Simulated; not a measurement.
# Charge state −1 of Lu_Sr in SrO (Fm-3m), part 2 of 2

Aim: the structure, spin and electronic states of Lu_Sr in SrO (Fm-3m) with charge −1. The model is a cell of 54 host atoms with 1 Sr taken out and 1 Lu put in.

Plane-wave PAW DFT, r2SCAN; relaxation and single points of a defect supercell at fixed charge in a uniform background.

So far: The structure; Geometry, r2SCAN.

## Step 3: Levels and charges at this geometry

Level of this step: plane-wave PAW DFT, r2SCAN; single point of a charged defect supercell on the structure relaxed with r2SCAN; PAW set soft_1.

The relaxed structure is kept and the sampling changed to a 2×2×2 shifted mesh. This run also reports how far each state near the gap is spread.

The sampling is now a 2×2×2 shifted mesh.

qm1.point/input.yaml reads:

```yaml
crystal:
  checkpoint: "../qm1.relax.run"
  host: checkpoint
total_charge: -1
basis:
  ecutwfc: 500
  xc_grid: 2
hamiltonian:
  xc: r2scan
  pseudopotentials: { kind: paw, paw: { folder: soft_1 } }
kpoints:
  mp_grid: { grid: [2, 2, 2], shift: [0.5, 0.5, 0.5] }
scf:
  occupations: { method: fermi_dirac, width: 0.01 }
  max_iter: 100
output:
  forces: true
  eigenvalues: true
  charged_corrections:
    epsilon: 3.86
    static_epsilon: 21.43
    defect_position: [0.5, 0.5, 0.5]
  eigenstates: { localisation: true }
  populations: true
  band_densities: [{ bands: [v1, v1] }, { bands: [c1, c1] }]
  write_density: true
  write_potential: true
  volumetric_format: npy
  elf: true
checkpoint:
  read: "../qm1.relax.run"
  write: "../qm1.point.run"
  compress: false
  write_wavefunctions: false
  write_every: 100000
```

On the command line:

```bash
$ dft run input.yaml --threads 4 --pin off --max-ram 15073MiB --backend cpu --events-out ev --progress --plain --runs-dir out
```

Numbers of over 12 decimals in the logs are rounded to 6 here.

The program printed:

```text
[...]
crystal.checkpoint: the structure is that of <dir>, a `relax` run, at its step 14: its result, under r2scan at a charge of -1 e; 54 atoms read, 0 with a starting moment; crystal.structure_sha256 for this input is
Lu: projections on atomic orbitals take those of the free atom [Kr 4d10] 4f14 5s2 5p6 5d1 6s2, of charge +0.00 (hamiltonian.pseudopotentials.projection_atoms); the dataset's partial waves leave at most 4.6e-5 of an orbital's norm unspanned inside its sphere
[...]
Crystal: 54 atoms, lattice volume = 927.516 Å³
Basis set: ecut = 500 eV, 23505 PW (Γ), exchange–correlation on 160×160×160 points (8 copies of the dense FFT grid, shifted against one another)
Bands: 278, of which v1, the nominal top of the filled ones, is band 224 counted from 1 (223 counted from 0)
Symmetry: 1 space group operations
[...]
k-points: 4 of 8 (time reversal used)
[...]
SCF iter   9: F=-122608.227169 eV  HF=-122608.227169 eV  |F-HF|=2.17e-9  |Δ(HF+E_count)|=   2.85e-8  Δρ=7.90e-7  dr2=4.44e-9  dr2_τ=2.74e-10  ethr=2.23e-11  ⟨swp⟩=9.2  Hψ=7226  notcnv=0
SCF 1 converged in 9 iterations: F = -122608.227169 eV  dr2 = 4.44e-9
[...]
SCF converged after 9 iterations
Free energy (F): -122608.227169 eV
[...]
Internal energy: -122608.225182 eV  (E = F + TS)
E sigma→0 (E₀):  -122608.226176 eV
Entropy (-TS):   -0.001987 eV (-0.037 meV/atom)
Fermi energy:    11.809407 eV
[...]
--- Forces (eV/Å), atoms counted from 1 ---
  atom   1  Sr    -0.00501209     0.00108966    -0.00874757
  atom   2  O     -0.00247706    -0.00126125     0.00214565
  [... 18 atoms left out ...]
  atom  21  Sr     0.09944363    -0.06833882    -0.07652916
  [... 1 atom left out ...]
  atom  23  Sr     0.00399280     0.00706982    -0.00618836
  [... 3 atoms left out ...]
  atom  27  Lu     0.00037677    -0.00074485     0.00461716
  [... 2 atoms left out ...]
  atom  30  O      0.05384780    -0.02858893    -0.02749639
  [... 3 atoms left out ...]
  atom  34  O     -0.03211074    -0.02693267     0.05989546
  [... 1 atom left out ...]
  atom  36  O      0.02669727     0.02994345    -0.05342257
  [... 2 atoms left out ...]
  atom  39  Sr    -0.00664694     0.00208114     0.00564043
  [... 6 atoms left out ...]
  atom  46  O     -0.02209902     0.06033461    -0.03630202
  [... 1 atom left out ...]
  atom  48  O     -0.06107395     0.02777015     0.02867485
  [... 3 atoms left out ...]
  atom  52  O      0.03743972    -0.06056222     0.02011930
  [... 2 atoms left out ...]
  max |Σ_I F_I| component: 3.51e-4 eV/Å
--- Charged-cell corrections in eV (Makov–Payne, q = -1.000 e, ε = 3.860 of the electrons, 21.430 with the ions) ---
[...]
E_corr1          = +0.552417  (monopole, q²α_M/2εL)
  F Makov-Payne    = n/a  (the rows are of the electrons' constant alone; dft place-levels tells what screens the charge)
[...]
--- Band table (eV) ---
[...]
[... further k-points left out ...]
--- Löwdin populations: 54 sites ---
  site symbol       q [e]
     0     Sr      8.3314
     1      O      7.3644
  [... 18 atoms left out ...]
    20     Sr      8.3183
  [... 1 atom left out ...]
    22     Sr      8.3165
  [... 3 atoms left out ...]
    26     Lu     24.2597
  [... 2 atoms left out ...]
    29      O      7.2000
  [... 3 atoms left out ...]
    33      O      7.2003
  [... 1 atom left out ...]
    35      O      7.2002
  [... 2 atoms left out ...]
    38     Sr      8.3192
  [... 6 atoms left out ...]
    45      O      7.2006
  [... 1 atom left out ...]
    47      O      7.2002
  [... 3 atoms left out ...]
    51      O      7.2009
  [... 2 atoms left out ...]
  spilling = 0.020665 (of n_electrons = 448.000000)
--- Band densities, each state counted as filled ---
  window                                       electrons  max residual (eV)  cut levels
  bands: [v1, v1]                               2.000000             3.3e-9           0
  bands: [c1, c1]                               2.000000             1.6e-4           0
```

It took 2.6 min on 4 threads of Arm Neoverse V2, shared host; peak memory 5.9 GiB; 10 min of CPU time.

Under r2SCAN at a 2×2×2 shifted mesh the largest force component on this structure is 0.11 eV/Å, so it isn't at rest in these settings.

States next to the filling edge at the first k-point, on the run's own zero (eigenstates.tsv). The participation number counts the atoms that a state is spread over, of 54; bands count from 0.

```csv
spin,band,energy (eV),occupation,participation,largest share on,share
both,218,7.438,2.00,18.3,O54,0.12
both,219,7.442,2.00,19.2,O10,0.08
both,220,7.448,2.00,18.6,O54,0.12
both,221,7.534,2.00,24.0,O28,0.07
both,222,7.537,2.00,23.5,O54,0.07
both,223,11.780,1.90,47.0,Sr5,0.03
both,224,11.839,0.10,47.5,Sr13,0.03
both,225,11.891,0.00,47.6,Sr5,0.03
both,226,12.314,0.00,52.6,Sr5,0.02
both,227,12.322,0.00,47.2,Sr3,0.03
both,228,12.330,0.00,48.3,Sr7,0.03
```

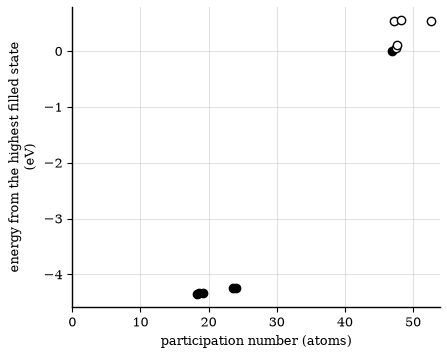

States next to the filling edge at the first k-point: energy against spread. Filled marks are occupied, open marks empty.

Under r2SCAN at the first k-point of a 2×2×2 shifted mesh, the highest filled state is spread over 47 of 54 atoms, and the lowest empty one, 0.06 eV above it, is spread over 48 of 54 atoms.

Löwdin populations of the atoms near the centre, and their excess over far atoms of the same element, which can also hold differences between inequivalent host sites (the log counts sites from 0):

```csv
atom,distance from the centre (Å),electrons,excess
Lu27,0.00,24.260,-
O48,2.32,7.200,-0.172
O30,2.32,7.200,-0.172
O46,2.33,7.201,-0.172
O36,2.33,7.200,-0.172
O34,2.33,7.200,-0.172
O52,2.33,7.201,-0.171
Sr23,3.63,8.317,-0.015
```

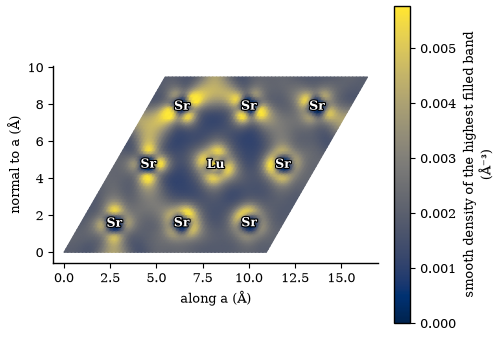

Smooth density of the highest filled band in the ac plane at fractional y = 0.500, through the centre, with atoms of Sr and Lu within 0.45 Å of it.

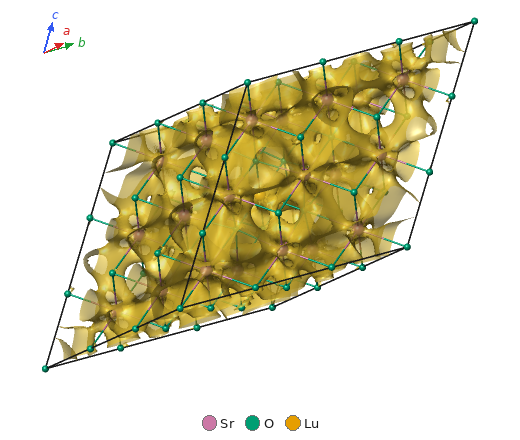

Surface of smooth density of the highest filled band = 0.0022 Å⁻³, which holds about 70 % of the integral of its size. Bonds to atoms that aren't drawn are left out.

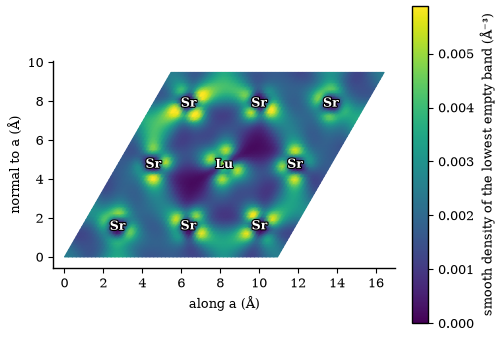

Smooth density of the lowest empty band in the ac plane at fractional y = 0.500, through the centre, with atoms of Sr and Lu within 0.45 Å of it.

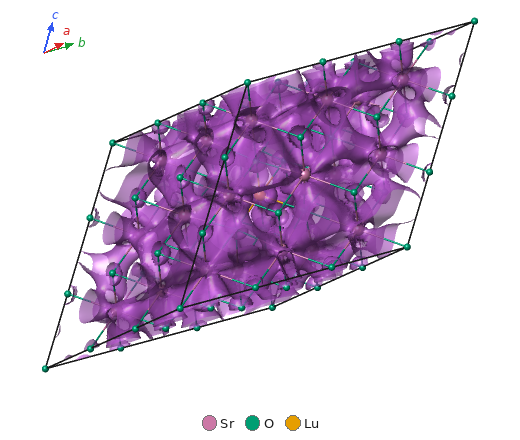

Surface of smooth density of the lowest empty band = 0.0022 Å⁻³, which holds about 70 % of the integral of its size. Bonds to atoms that aren't drawn are left out.

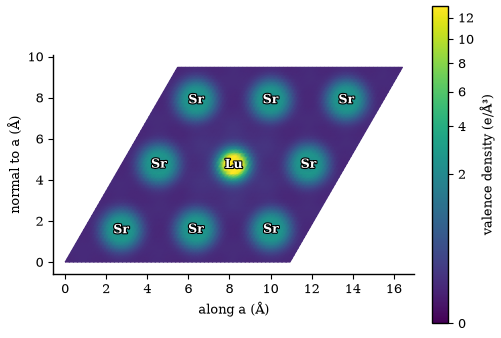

Valence density in the ac plane at fractional y = 0.500, through the centre, with atoms of Sr and Lu within 0.45 Å of it. It is the smooth field of the valence electrons, not physical close to the nuclei. The colour scale is stretched toward low values.

From the caveats of place-levels on the r2SCAN run of this state at a 2×2×2 shifted mesh, each cut to its opening words:

- charge −1: it parts from the run at its places by a charge that spreads by about 3.8 Å along one vector (1.5 Å or more is wide), by its potential at epsilon 3.86, taken [...]
- charge −1: a band-filling correction moves a carrier to the host's band edge, which changes its energy by -0.378 eV
- charge −1: its alignment with the host at atomic sites is doubtful: the cell is too small to show whether the defect's potential has decayed: take a larger one
- charge −1: the host's ions (past the first shell or, of a walk that freed a part, those that it held) aren't shown at rest: they stand up to 0.022 Å off their sites, 0.21 [...]

## Step 4: What came out

| Item | Value |
| --- | --- |
| charge | −1 |
| total moment | none, the run has no spin polarisation |
| energy gained in the first finished relaxation of this state as set up | 1.72 eV, from the randomly displaced start |
| largest displacement from the ideal sites | 0.25 Å |
| neighbours of Lu27 | O 2.33, O 2.33, O 2.33, O 2.33, O 2.33, O 2.33 Å |
| move of Lu27 off its site | 0.00 Å |
| highest filled state at the first k-point | spread over 47 of 54 atoms |
| lowest empty state at the first k-point | 0.06 eV above it, spread over 48 of 54 atoms |

What this shows: At charge −1 the cell relaxes by 1.72 eV from its start (a figure that depends in part on that start) in its first finished relaxation; after the last one (r2SCAN) atoms stand up to 0.25 Å from the ideal sites; at the first k-point the highest filled state is spread over 47 of 54 atoms and the lowest empty one lies 0.06 eV above it. place-levels (r2SCAN) holds charge −1 at 0 μB (lowest) and 2 μB (0.32 eV over the lowest), and puts (0/−1) at 3.86 eV (with band filling) above the valence top, with a gap of 3.80 eV. The energy fell by 1.723 eV from the randomly displaced start; against the sites as typed, O30 ends farthest off, by 0.25 Å, once the mean shift is taken out. Against a neutral run at the same places, place-levels reads the difference in charge as wide (3.78 Å where it is widest against the cell, wide from 1.55 Å); the carrier so read can be that of either run. Under r2SCAN at a 2×2×2 shifted mesh, the place-levels run that reads this state adds a band-filling term of -0.38 eV, which it does where it finds carriers beyond a band edge of the host. What this leaves open: r2SCAN makes the gap too small and tends to spread out bound carriers; spin–orbit coupling, which can matter with heavy atoms, is left out; force components of up to 0.11 eV/Å remain in a run at the final settings.

[Logs are printed without paths, hosts, clocks, repeated set-up lines and the standing remarks that a program may print on its own settings, such as how far it seeks lower states.]

[Hosts, paths, dates, database ids (printed as entryN), source tags and the programs' standing remarks are cut or masked in the printed files.]

[A defect's name tells the site on which it was built; relaxed atoms can leave that site.]

[For some hosts the program warned that the k-mesh of the response run may be too coarse for force constants and the static dielectric constant; such warnings are not shown here.]
